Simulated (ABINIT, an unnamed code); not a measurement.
**Quasiparticle gap of PbS (Galena) in ABINIT**

Wanted: ground state, empty states, screening and self-energy for PbS (Galena).

Main program and level: ABINIT 10.8.3; PBE and many-body steps on it, plane waves.

The database entry behind the starting cell differs from later determinations by our own check (about 0.1 % short), so it need not match the best structure at ambient conditions.

### Step 1. Set-up

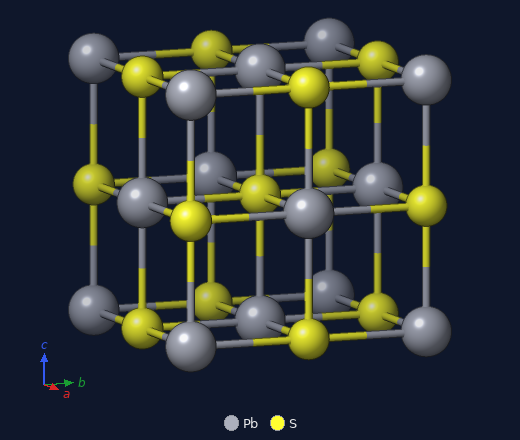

The cell as given, slightly off an axis (lead light grey, sulfur yellow). This picture shows the conventional cell, with its axes. Some periodic images of atoms are drawn too.

As a file:

```cif
data_structure
_symmetry_space_group_name_H-M 'Fm-3m'
_symmetry_Int_Tables_number 225
_cell_length_a 5.9315
_cell_length_b 5.9315
_cell_length_c 5.9315
_cell_angle_alpha 90.000
_cell_angle_beta 90.000
_cell_angle_gamma 90.000
_cell_volume 208.69
loop_
_atom_site_label
_atom_site_type_symbol
_atom_site_symmetry_multiplicity
_atom_site_Wyckoff_symbol
_atom_site_fract_x
_atom_site_fract_y
_atom_site_fract_z
_atom_site_occupancy
Pb1 Pb 4 a 0.00000 0.00000 0.00000 1
S1 S 4 b 0.50000 0.00000 0.00000 1
```

The cell and positions come from the Crystallography Open Database and are kept as given unless a step says otherwise. Spin-orbit coupling is left out unless a step names it.

### Step 2. Ground state

This step: ABINIT 10.8.3; DFT, PBE, plane waves, norm-conserving pseudopotentials.

The ground-state density comes first.

run.abi reads:

```
acell 3*1.0 Angstrom
rprim 
  0.000000000000 2.965750000000 2.965750000000
  2.965750000000 -0.000000000000 2.965750000000
  2.965750000000 2.965750000000 0.000000000000
ntypat 2
znucl 82 16
natom 2
typat 1 2
xred 
  0.000000000000 0.000000000000 0.000000000000
  0.500000000000 0.500000000000 0.500000000000
pp_dirpath "pseudos"
pseudos "Pb.upf, S.upf"
ecut 32
ngkpt 6 6 6
nshiftk 1
shiftk 0 0 0
kptopt 1
chksymbreak 0
nband 19
occopt 1
tolvrs 1e-10
nstep 60
prtwf 0
optforces 0
optstress 0
indata_prefix "in"
outdata_prefix "out"
tmpdata_prefix "tmp"
```

On the command line:

```
$ OMP_NUM_THREADS=1 mpirun -n 8 abinit run.abi > log
```

Numbers of over 12 decimals in the logs are rounded to 6 here.

Output:

```text
.Version 10.8.3 of ABINIT. v10.8.2 released Aug 2026.

 Symmetries : space group Fm -3 m (#225); Bravais cF (face-center cubic)
================================================================================
 Values of the parameters that define the memory need of the present run
     intxc =       0    ionmov =       0      iscf =       7    lmnmax =       7
     lnmax =       7     mgfft =      45  mpssoang =       4    mqgrid =    3001
     natom =       2  nloc_mem =       1    nspden =       1   nspinor =       1
    nsppol =       1      nsym =      48    n1xccc =    2501    ntypat =       2
    occopt =       1   xclevel =       2
-    mband =          19        mffmem =           1         mkmem =           2
       mpw =        3060          nfft =       91125          nkpt =          16
================================================================================
  Rough estimation (10% accuracy) of disk space for files :
================================================================================

--------------------------------------------------------------------------------
------------- Echo of variables that govern the present computation ------------
--------------------------------------------------------------------------------
 -outvars: echo values of preprocessed input variables --------
            acell      1.8897261259E+00  1.8897261259E+00  1.8897261259E+00 Bohr

      chksymbreak           0
             ecut      3.20000000E+01 Hartree
-          fftalg         312

              ixc     -101130
              kpt      0.00000000E+00  0.00000000E+00  0.00000000E+00
                       1.66666667E-01  0.00000000E+00  0.00000000E+00
                       3.33333333E-01  0.00000000E+00  0.00000000E+00
                       5.00000000E-01  0.00000000E+00  0.00000000E+00
                       1.66666667E-01  1.66666667E-01  0.00000000E+00
                       3.33333333E-01  1.66666667E-01  0.00000000E+00
                       5.00000000E-01  1.66666667E-01  0.00000000E+00
                      -3.33333333E-01  1.66666667E-01  0.00000000E+00
                      -1.66666667E-01  1.66666667E-01  0.00000000E+00
   [... 5 further rows ...]
                      -3.33333333E-01  3.33333333E-01  1.66666667E-01
                      -3.33333333E-01  5.00000000E-01  1.66666667E-01
         kptrlatt        6    0    0      0    6    0      0    0    6
          kptrlen      4.75553798E+01
P           mkmem           2
            natom           2
            nband          19
            ngfft          45      45      45
             nkpt          16
            nstep          60
             nsym          48
           ntypat           2
              occ      2.000000  2.000000  2.000000  2.000000  2.000000  2.000000
                       2.000000  2.000000  2.000000  2.000000  2.000000  2.000000
                       2.000000  2.000000  0.000000  0.000000  0.000000  0.000000
                       0.000000
        optforces           0
        optstress           0
            prtwf           0
            rprim      0.0000000000E+00  2.9657500000E+00  2.9657500000E+00
[...]
spgroup         225

           tolvrs      1.00000000E-10

             xred      0.0000000000E+00  0.0000000000E+00  0.0000000000E+00
[...]
znucl       82.00000   16.00000

================================================================================

 chkinp: Checking input parameters for consistency.

================================================================================
== DATASET  1 ==================================================================
-   mpi_nproc: 8, omp_nthreads: 1 (-1 if OMP is not activated)

--- !DatasetInfo
iteration_state: {dtset: 1, }
dimensions: {natom: 2, nkpt: 16, mband: 19, nsppol: 1, nspinor: 1, nspden: 1, mpw: 3060, }
cutoff_energies: {ecut:  32.0, pawecutdg:  -1.0, }
electrons: {nelect:   2.80000000E+01, charge:   0.00000000E+00, occopt:   1.00000000E+00, tsmear:   1.00000000E-02, }

 Real(R)+Recip(G) space primitive vectors, cartesian coordinates (Bohr,Bohr^-1):
 R(1)=  0.0000000  5.6044553  5.6044553  G(1)= -0.0892147  0.0892147  0.0892147
 R(2)=  5.6044553  0.0000000  5.6044553  G(2)=  0.0892147 -0.0892147  0.0892147
 R(3)=  5.6044553  5.6044553  0.0000000  G(3)=  0.0892147  0.0892147 -0.0892147
 Unit cell volume ucvol=  3.5207097E+02 bohr^3
 Angles (23,13,12)=  6.00000000E+01  6.00000000E+01  6.00000000E+01 degrees

 getcut: wavevector=  0.0000  0.0000  0.0000  ngfft=  45  45  45
         ecut(hartree)=     32.000   => boxcut(ratio)=   2.18004

--- Pseudopotential description ------------------------------------------------
- Pb Generated using ONCVPSP code by D. R. Hamann
- 82.00000  22.00000  220131                  znucl, zion, pspdat
12 -101130 3 -1 1692                          pspcod,pspxc,lmax,lloc,mmax
     nproj     2     2     2     1
  pspatm : epsatm=   27.21822286
         --- l  ekb(1:nproj) -->
[...]
3    9.337611
 pspatm: atomic psp has been read  and splines computed

- S Generated using ONCVPSP code by D. R. Hamann
- 16.00000   6.00000  220131                  znucl, zion, pspdat
12 -101130 2 -1 1148                          pspcod,pspxc,lmax,lloc,mmax
     nproj     2     2     2     0
  pspatm : epsatm=    9.04179067
         --- l  ekb(1:nproj) -->
[...]
pspatm: atomic psp has been read  and splines computed

   1.01528038E+03                                ecore*ucvol(ha*bohr**3)
--------------------------------------------------------------------------------

_setup2: Arith. and geom. avg. npw (full set) are    3046.319    3046.299

================================================================================

--- !BeginCycle
iteration_state: {dtset: 1, }
solver: {iscf: 7, nstep: 60, nline: 4, wfoptalg: 0, }
tolerances: {tolvrs: 1.00E-10, }

     iter   Etot(hartree)      deltaE(h)  residm     vres2
 ETOT  1  -220.68025648267    -2.207E+02 2.025E-01 2.587E+02
 ETOT  2  -220.81960154055    -1.393E-01 2.991E-02 6.664E+01
 ETOT  3  -220.82861874230    -9.017E-03 1.168E-03 3.205E-01
 ETOT  4  -220.82863321299    -1.447E-05 1.522E-03 3.308E-02
 ETOT  5  -220.82863816220    -4.949E-06 5.231E-04 1.171E-02
 ETOT  6  -220.82863952394    -1.362E-06 2.774E-04 3.011E-04
 ETOT  7  -220.82863956775    -4.381E-08 4.469E-04 1.062E-06
 ETOT  8  -220.82863956787    -1.202E-10 1.710E-04 9.265E-10
 ETOT  9  -220.82863956789    -1.512E-11 3.188E-04 7.596E-11

 At SCF step    9       vres2   =  7.60E-11 < tolvrs=  1.00E-10 =>converged.

--- !ResultsGS
iteration_state: {dtset: 1, }
comment   : Summary of ground state results
lattice_vectors:
- [  0.0000000,   5.6044553,   5.6044553, ]
- [  5.6044553,  -0.0000000,   5.6044553, ]
- [  5.6044553,   5.6044553,   0.0000000, ]
lattice_lengths: [   7.92590,    7.92590,    7.92590, ]
lattice_angles: [ 60.000,  60.000,  60.000, ] # degrees, (23, 13, 12)
lattice_volume:   3.5207097E+02
convergence: {deltae: -1.512E-11, res2:  7.596E-11, residm:  3.188E-04, diffor:  0.000E+00, }
etotal    :  -2.20828640E+02
entropy   :   0.00000000E+00
fermie    :   2.61321931E-01
cartesian_stress_tensor: null
pressure_GPa: null
xred      :
- [  0.0000E+00,   0.0000E+00,   0.0000E+00, Pb]
- [  5.0000E-01,   5.0000E-01,   5.0000E-01,  S]
cartesian_forces: null
force_length_stats: {min: null, max: null, mean: null, }

 Integrated electronic density in atomic spheres:
 ------------------------------------------------
 Atom  Sphere_radius  Integrated_density
    1        2.00000         17.98879791
    2        2.00000          3.85850451
================================================================================

 ----iterations are completed or convergence reached----

 Mean square residual over all n,k,spin=   11.405E-07; max=  31.883E-05
 reduced coordinates (array xred) for    2 atoms
       0.000000000000      0.000000000000      0.000000000000
       0.500000000000      0.500000000000      0.500000000000
 rms dE/dt=  0.0000E+00; max dE/dt=  0.0000E+00; dE/dt below (all hartree)
    1       0.000000000000      0.000000000000      0.000000000000
    2       0.000000000000      0.000000000000      0.000000000000

 cartesian coordinates (angstrom) at end:
    1      0.000000     0.000000     0.000000
    2      2.965750     2.965750     2.965750
 length scales=  1.889726125908  1.889726125908  1.889726125908 bohr
              =  1.000000000000  1.000000000000  1.000000000000 angstroms
 prteigrs : about to open file out_EIG
 Fermi (or HOMO) energy (hartree) =   0.26132   Average Vxc (hartree)=  -0.36690
 Eigenvalues (hartree) for nkpt=  16  k points:
 kpt#   1, nband= 19, wtk=  0.00463, kpt=  0.0000  0.0000  0.0000 (reduced coord)
  -4.87332   -2.73092   -2.73092   -2.73092   -0.35750   -0.35750   -0.35750   -0.35691
  -0.35691   -0.23845    0.03951    0.18133    0.18133    0.18133    0.45279    0.45279
   0.45279    0.50769    0.50769
 prteigrs : prtvol=0 or 1, do not print more k-points.

--- !EnergyTerms
iteration_state     : {dtset: 1, }
comment             : Components of total free energy in Hartree
kinetic             :  6.27619306944237E+01
hartree             :  6.47170384811409E+01
xc                  : -3.71375939848818E+01
Ewald energy        : -1.19182758947334E+02
psp_core            :  2.88373785379895E+00
local_psp           : -2.10182062179208E+02
non_local_psp       :  1.53110685141708E+01
total_energy        : -2.20828639567890E+02
total_energy_eV     : -6.00905340545636E+03
band_energy         : -2.91494927102668E+01

== END DATASET(S) ==============================================================
================================================================================

 -outvars: echo values of variables after computation  --------
           etotal     -2.2082863957E+02
            nband          19
             nkpt          16
          spgroup         225
 [... the other variables as echoed above ...]

 Calculation completed.
```

Elapsed: 13 s, on 8 MPI ranks of Arm Neoverse N1, shared host; peak memory 0.61 GiB.

This step gave:

```yaml
total_energy: -6009.0534 eV
gap: 0.3622 eV
k_of_the_valence_top: 0.5, 0, 0
k_of_the_conduction_bottom: 0.5, 0, 0
least_direct_gap: 0.3622 eV
```

The gap is direct, at (0.500, 0.000, 0.000).

(Part 1 of 3 ends here.)

[Paths, hosts, dates, memory and timing lines, banners, echoed tables and standing remarks are left out of the program output.]

[Logs are printed without paths, hosts, clocks, repeated set-up lines and the standing remarks that a program may print on its own settings, such as how far it seeks lower states.]

[Runs of the session that timed out or met a known fault of the program may be left out.]

[Hosts, paths, dates, database ids (printed as entryN), source tags and the programs' standing remarks are cut or masked in the printed files.]

[G0W0 gaps are taken among the corrected bands and points alone; a level outside them can change the order at an edge.]

[Where the unnamed code stands beside ABINIT at settings called matched, ABINIT's density can come from a denser mesh and the files from another edition; pairs whose starting gaps differed by over 0.03 eV were left out, so agreement reads better than it is.]
